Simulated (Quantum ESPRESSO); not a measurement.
# Magnetic state of ZrMnP from several starts, part 2 of 2

A self-consistent run ends on one state, which hangs on the start. Several orders of ZrMnP are started in Quantum ESPRESSO and their energies compared.

Quantum ESPRESSO 7.5; LDA; plane waves with GBRV 1.5 LDA potentials, no spin-orbit coupling.

So far, absolute magnetization (μB): step 2 (run 1 (ferro ++++)) 8.54.

## Step 3: Run 2, typed as antiferro +−−+

Contents of pw.in:

```
&CONTROL
  calculation = 'scf'
  prefix = 'pwscf'
  outdir = './tmp'
  pseudo_dir = './pseudo'
  disk_io = 'nowf'
/
&SYSTEM
  ibrav = 0
  celldm(1) = 8
  nat = 12
  ntyp = 4
  ecutwfc = 40
  ecutrho = 280
  nbnd = 81
  occupations = 'smearing'
  smearing = 'fd'
  degauss = 0.00734986
  nspin = 2
  starting_magnetization(1) = 0
  starting_magnetization(2) = 0.2333
  starting_magnetization(3) = -0.2333
  starting_magnetization(4) = 0
/
&ELECTRONS
  conv_thr = 2.4d-08
  electron_maxstep = 150
  mixing_beta = 0.3
/
ATOMIC_SPECIES
Zr     91.2240 zr_lda_v1.uspp.F.UPF
Mn1    54.9380 mn_lda_v1.5.uspp.F.UPF
Mn2    54.9380 mn_lda_v1.5.uspp.F.UPF
P      30.9738 p_lda_v1.5.uspp.F.UPF
CELL_PARAMETERS alat
   1.5232228394710    0.0000000000000    0.0000000000000
   0.0000000000000    0.8578013034148    0.0000000000000
   0.0000000000000    0.0000000000000    1.7923418738479
ATOMIC_POSITIONS crystal
Zr      0.0329961200    0.2500000000    0.3238858900
Zr      0.5329961200    0.2500000000    0.1761141100
Zr      0.4670038800    0.7500000000    0.8238858900
Zr      0.9670038800    0.7500000000    0.6761141100
Mn1     0.8652108400    0.7500000000    0.0599014500
Mn2     0.6347891600    0.2500000000    0.5599014500
Mn2     0.3652108400    0.7500000000    0.4400985500
Mn1     0.1347891600    0.2500000000    0.9400985500
P       0.7651463200    0.2500000000    0.8722521600
P       0.2651463100    0.2500000000    0.6277478400
P       0.2348536800    0.7500000000    0.1277478400
P       0.7348536800    0.7500000000    0.3722521600
K_POINTS automatic
4 8 4 0 0 0
```

Run with:

```sh
OMP_NUM_THREADS=1 mpirun -n 4 pw.x -nk 4 -in pw.in > pw.out
```

Output:

```text
[banner, memory and clock lines left out]
Program PWSCF v.7.5 starts

     Message from routine setup:
     using ibrav=0 with symmetry is DISCOURAGED, use correct ibrav instead

     bravais-lattice index     =            0
     lattice parameter (alat)  =       8.0000  a.u.
     unit-cell volume          =    1199.0601 (a.u.)^3
     number of atoms/cell      =           12
     number of atomic types    =            4
     number of electrons       =       128.00
     number of Kohn-Sham states=           81
     kinetic-energy cutoff     =      40.0000  Ry
     charge density cutoff     =     280.0000  Ry
     scf convergence threshold =      2.4E-08
     mixing beta               =       0.3000
     number of iterations used =            8  plain     mixing
     Exchange-correlation=  SLA  PZ   NOGX NOGC
                           (   1   1   0   0   0   0   0)

     celldm(1)=   8.000000  celldm(2)=   0.000000  celldm(3)=   0.000000
     celldm(4)=   0.000000  celldm(5)=   0.000000  celldm(6)=   0.000000

     crystal axes: (cart. coord. in units of alat)
               a(1) = (   1.523223   0.000000   0.000000 )
               a(2) = (   0.000000   0.857801   0.000000 )
               a(3) = (   0.000000   0.000000   1.792342 )

     reciprocal axes: (cart. coord. in units 2 pi/alat)
               b(1) = (  0.656503  0.000000  0.000000 )
               b(2) = (  0.000000  1.165771  0.000000 )
               b(3) = (  0.000000  0.000000  0.557929 )

     PseudoPot. # 1 for Zr read from file:
     zr_lda_v1.uspp.F.UPF
     Pseudo is Ultrasoft + core correction, Zval = 12.0

     PseudoPot. # 2 for Mn read from file:
     mn_lda_v1.5.uspp.F.UPF
     Pseudo is Ultrasoft + core correction, Zval = 15.0

     PseudoPot. # 3 for Mn read from file:
     mn_lda_v1.5.uspp.F.UPF
     Pseudo is Ultrasoft + core correction, Zval = 15.0

     PseudoPot. # 4 for P  read from file:
     p_lda_v1.5.uspp.F.UPF
     Pseudo is Ultrasoft + core correction, Zval =  5.0

     atomic species   valence    mass     pseudopotential
     Zr               12.00    91.22400     Zr( 1.00)
     Mn1              15.00    54.93800     Mn( 1.00)
     Mn2              15.00    54.93800     Mn( 1.00)
     P                 5.00    30.97380     P ( 1.00)

     Starting magnetic structure
     atomic species   magnetization
     Zr              0.000
     Mn1             0.233
     Mn2            -0.233
     P               0.000

      4 Sym. Ops., with inversion, found ( 2 have fractional translation)

   Cartesian axes

     site n.     atom                  positions (alat units)
         1        Zr     tau(   1) = (   0.0502604   0.2144503   0.5805142  )
         2        Zr     tau(   2) = (   0.8118719   0.2144503   0.3156567  )
         3        Zr     tau(   3) = (   0.7113510   0.6433510   1.4766852  )
         4        Zr     tau(   4) = (   1.4729624   0.6433510   1.2118276  )
         5        Mn1    tau(   5) = (   1.3179089   0.6433510   0.1073639  )
         6        Mn2    tau(   6) = (   0.9669253   0.2144503   1.0035348  )
         7        Mn2    tau(   7) = (   0.5562975   0.6433510   0.7888071  )
         8        Mn1    tau(   8) = (   0.2053139   0.2144503   1.6849780  )
         9        P      tau(   9) = (   1.1654884   0.2144503   1.5633741  )
        10        P      tau(  10) = (   0.4038769   0.2144503   1.1251387  )
        11        P      tau(  11) = (   0.3577345   0.6433510   0.2289678  )
        12        P      tau(  12) = (   1.1193459   0.6433510   0.6672031  )

     number of k points=    50  Fermi-Dirac smearing, width (Ry)=  0.0073
                       cart. coord. in units 2pi/alat
        k(    1) = (   0.0000000   0.0000000   0.0000000), wk =   0.0078125
        k(    2) = (   0.0000000   0.0000000   0.1394823), wk =   0.0156250
        k(    3) = (   0.0000000   0.0000000  -0.2789646), wk =   0.0078125
        k(    4) = (   0.0000000   0.1457214   0.0000000), wk =   0.0156250
        k(    5) = (   0.0000000   0.1457214   0.1394823), wk =   0.0312500
        [... 45 further k-points ...]

     Dense  grid:    94913 G-vectors     FFT dimensions: (  72,  40,  80)

     Smooth grid:    40947 G-vectors     FFT dimensions: (  50,  30,  60)

     Check: negative core charge=   -0.000029
     Generating pointlists ...
     new r_m :   0.2601 (alat units)  2.0811 (a.u.) for type    1
     new r_m :   0.2335 (alat units)  1.8677 (a.u.) for type    2
     new r_m :   0.2335 (alat units)  1.8677 (a.u.) for type    3
     new r_m :   0.2335 (alat units)  1.8677 (a.u.) for type    4

     Initial potential from superposition of free atoms

     starting charge     125.9920, renormalised to     128.0000

     negative rho (up, down):  1.206E-01 1.206E-01
     Starting wfcs are  120 randomized atomic wfcs

     Self-consistent Calculation

     iteration #  1     ecut=    40.00 Ry     beta= 0.30
     Davidson diagonalization with overlap
     ethr =  1.00E-02,  avg # of iterations =  2.0

     negative rho (up, down):  1.200E-01 1.200E-01

     total energy              =   -1304.66296783 Ry
     estimated scf accuracy    <       2.17484806 Ry

     total magnetization       =    -0.00 Bohr mag/cell
     absolute magnetization    =    10.08 Bohr mag/cell

     iteration #  2     ecut=    40.00 Ry     beta= 0.30
     Davidson diagonalization with overlap
     ethr =  1.70E-03,  avg # of iterations =  4.2

     negative rho (up, down):  1.203E-01 1.203E-01

     total energy              =   -1304.66069611 Ry
     estimated scf accuracy    <       4.42065557 Ry

     total magnetization       =     0.00 Bohr mag/cell
     absolute magnetization    =     9.29 Bohr mag/cell

     [... further iterations left out ...]

     iteration # 18     ecut=    40.00 Ry     beta= 0.30
     Davidson diagonalization with overlap
     ethr =  8.18E-11,  avg # of iterations =  1.5

     negative rho (up, down):  1.214E-01 1.214E-01

     total energy              =   -1305.16702151 Ry
     estimated scf accuracy    <       0.00000002 Ry

     total magnetization       =    -0.00 Bohr mag/cell
     absolute magnetization    =     8.31 Bohr mag/cell

     iteration # 19     ecut=    40.00 Ry     beta= 0.30
     Davidson diagonalization with overlap
     ethr =  1.88E-11,  avg # of iterations =  2.9

     negative rho (up, down):  1.214E-01 1.214E-01

     Magnetic moment per site  (integrated on atomic sphere of radius R)
     atom   1 (R=0.260)  charge=  9.2605  magn= -0.0038
     atom   2 (R=0.260)  charge=  9.2605  magn=  0.0038
     atom   3 (R=0.260)  charge=  9.2605  magn=  0.0038
     atom   4 (R=0.260)  charge=  9.2605  magn= -0.0038
     atom   5 (R=0.233)  charge= 13.1536  magn=  1.8101
     atom   6 (R=0.233)  charge= 13.1536  magn= -1.8102
     atom   7 (R=0.233)  charge= 13.1536  magn= -1.8102
     atom   8 (R=0.233)  charge= 13.1536  magn=  1.8101
     atom   9 (R=0.233)  charge=  3.0452  magn=  0.0023
     atom  10 (R=0.233)  charge=  3.0452  magn= -0.0023
     atom  11 (R=0.233)  charge=  3.0452  magn=  0.0023
     atom  12 (R=0.233)  charge=  3.0452  magn= -0.0023

     End of self-consistent calculation

     Number of k-points >= 100: set verbosity='high' to print the bands.

     the Fermi energy is    15.8189 ev

!    total energy              =   -1305.16702151 Ry
     estimated scf accuracy    <          2.7E-09 Ry
     smearing contrib. (-TS)   =      -0.01937537 Ry
     internal energy E=F+TS    =   -1305.14764615 Ry

     The total energy is F=E-TS. E is the sum of the following terms:
     one-electron contribution =    -519.03437125 Ry
     hartree contribution      =     326.41551286 Ry
     xc contribution           =    -200.54741274 Ry
     ewald contribution        =    -911.98137502 Ry

     total magnetization       =    -0.00 Bohr mag/cell
     absolute magnetization    =     8.31 Bohr mag/cell

     convergence has been achieved in  19 iterations
```

Run time: 7 min. Hardware: 4 MPI ranks of Arm Neoverse V2, shared host; peak memory 1.5 GiB.

Spin moment in the atom's sphere by atom:

```csv
atom,spin moment in the atom's sphere (μB)
Zr1,0.00
Zr2,0.00
Zr3,0.00
Zr4,0.00
Mn5,1.81
Mn6,-1.81
Mn7,-1.81
Mn8,1.81
P9,0.00
P10,0.00
P11,0.00
P12,0.00
```

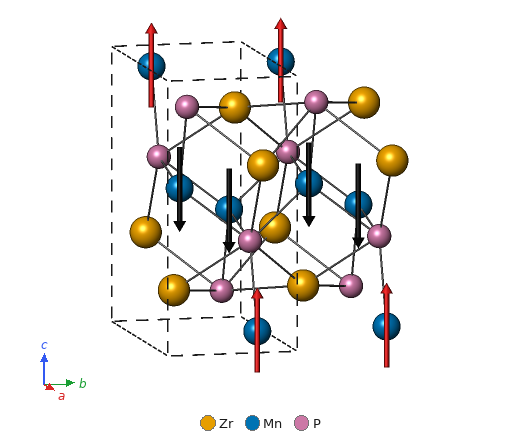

Spin moment in the atom's sphere as arrows, the longest 1.81 μB. Up and down stand for the sign. Arrows give size and sign along the axis of quantisation, drawn up and down the page. The two directions have two colours. 1×2×1 cells are drawn.

Numbers from this step:

```
smearing term TS       : 0.2636 eV
magnetization          : 0 μB
absolute magnetization : 8.306 μB
final state            : antiferromagnetic
```

## Step 4: Run 3, typed as antiferro +−+−

Changes to pw.in since step 3:

```diff
@@ -45,4 +45,4 @@
 Mn2     0.6347891600    0.2500000000    0.5599014500
-Mn2     0.3652108400    0.7500000000    0.4400985500
-Mn1     0.1347891600    0.2500000000    0.9400985500
+Mn1     0.3652108400    0.7500000000    0.4400985500
+Mn2     0.1347891600    0.2500000000    0.9400985500
 P       0.7651463200    0.2500000000    0.8722521600
```

Output:

```text
     [... lines left out ...]
Program PWSCF v.7.5 starts
     [... lines left out ...]
     number of atoms/cell      =           12
     [... lines left out ...]
     number of electrons       =       128.00
     number of Kohn-Sham states=           81
     kinetic-energy cutoff     =      40.0000  Ry
     charge density cutoff     =     280.0000  Ry
     scf convergence threshold =      2.4E-08
     [... lines left out ...]
      4 Sym. Ops. (no inversion) found ( 3 have fractional translation)
     [... lines left out ...]
     number of k points=    45  Fermi-Dirac smearing, width (Ry)=  0.0073
     [... lines left out ...]
     iteration # 18     ecut=    40.00 Ry     beta= 0.30
     [... lines left out ...]
     Magnetic moment per site  (integrated on atomic sphere of radius R)
     atom   1 (R=0.260)  charge=  9.2623  magn= -0.0398
     atom   2 (R=0.260)  charge=  9.2623  magn= -0.0398
     atom   3 (R=0.260)  charge=  9.2623  magn=  0.0398
     atom   4 (R=0.260)  charge=  9.2623  magn=  0.0398
     atom   5 (R=0.233)  charge= 13.1521  magn=  1.5242
     atom   6 (R=0.233)  charge= 13.1520  magn= -1.5242
     atom   7 (R=0.233)  charge= 13.1521  magn=  1.5242
     atom   8 (R=0.233)  charge= 13.1520  magn= -1.5242
     atom   9 (R=0.233)  charge=  3.0442  magn=  0.0060
     atom  10 (R=0.233)  charge=  3.0442  magn=  0.0060
     atom  11 (R=0.233)  charge=  3.0442  magn= -0.0060
     atom  12 (R=0.233)  charge=  3.0442  magn= -0.0060
     [... lines left out ...]
     the Fermi energy is    15.8528 ev
!    total energy              =   -1305.13878510 Ry
     estimated scf accuracy    <       0.00000002 Ry
     smearing contrib. (-TS)   =      -0.03320358 Ry
     [... lines left out ...]
     total magnetization       =    -0.00 Bohr mag/cell
     absolute magnetization    =     7.15 Bohr mag/cell
     convergence has been achieved in  18 iterations
```

It took 6.4 min on 4 MPI ranks; peak memory 1.4 GiB.

Spin moment in the atom's sphere by atom:

```csv
atom,spin moment in the atom's sphere (μB)
Zr1,-0.04
Zr2,-0.04
Zr3,0.04
Zr4,0.04
Mn5,1.52
Mn6,-1.52
Mn7,1.52
Mn8,-1.52
P9,0.01
P10,0.01
P11,-0.01
P12,-0.01
```

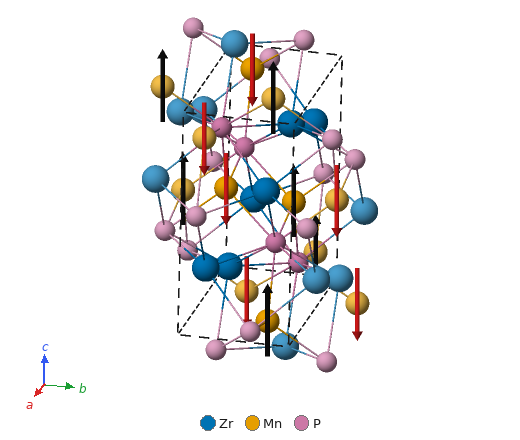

Spin moment in the atom's sphere as arrows, the longest 1.52 μB. Up and down stand for the sign. Arrows give size and sign along the axis of quantisation, drawn up and down the page. The two directions have two colours. Some periodic images of atoms are drawn too.

This step gave:

| Quantity | Value |
| --- | --- |
| smearing term TS | 0.4518 eV |
| magnetization | 0 μB |
| absolute magnetization | 7.15 μB |
| final state | antiferromagnetic |

## Step 5: The states side by side

An order is kept where moments of 0.15 μB or more survive with the typed signs; meshes match where a doubled cell samples the same k points as the first cell.

Orders:

```csv
start,final state,typed order kept,energy over the lowest (meV a seeded atom),largest site moment (μB),net moment (μB a cell of the first run),mesh matched,CPU time (s)
ferro ++++,ferromagnetic,yes,0,1.843,7.461,yes,1366
antiferro +--+,antiferromagnetic,yes,21.76,1.81,0,yes,1683
antiferro +-+-,antiferromagnetic,yes,117.8,1.524,0,yes,1539
```

## Step 6: Outcome

```
lowest state found      : ferromagnetic (from ferro ++++)
largest site moment     : 1.84 μB
next state with moments : antiferromagnetic, 21.8 meV a seeded atom higher
```

What this shows: The smearing terms TS of the orders run from 51 to 113 meV a seeded atom, so the differences would change at a smaller width: an order with a larger TS is lowered more by the smearing. This is the lowest of 3 collinear or spinless starts, no proof of the ground state. Energies are free energies at an electronic temperature of 1160 K, which lowers moments and differences where the moments are itinerant.

[Logs and program files are shortened in this print: banners, set-up blocks, solver, clock and traceback lines can be left out without a mark of their own.]

[Logs are printed without paths, hosts, clocks, repeated set-up lines and the standing remarks that a program may print on its own settings, such as how far it seeks lower states.]

[Hosts, paths, dates, database ids (printed as entryN), source tags and the programs' standing remarks are cut or masked in the printed files.]

[Where a cell is said to come from a database of computed structures, the database is the Materials Project.]
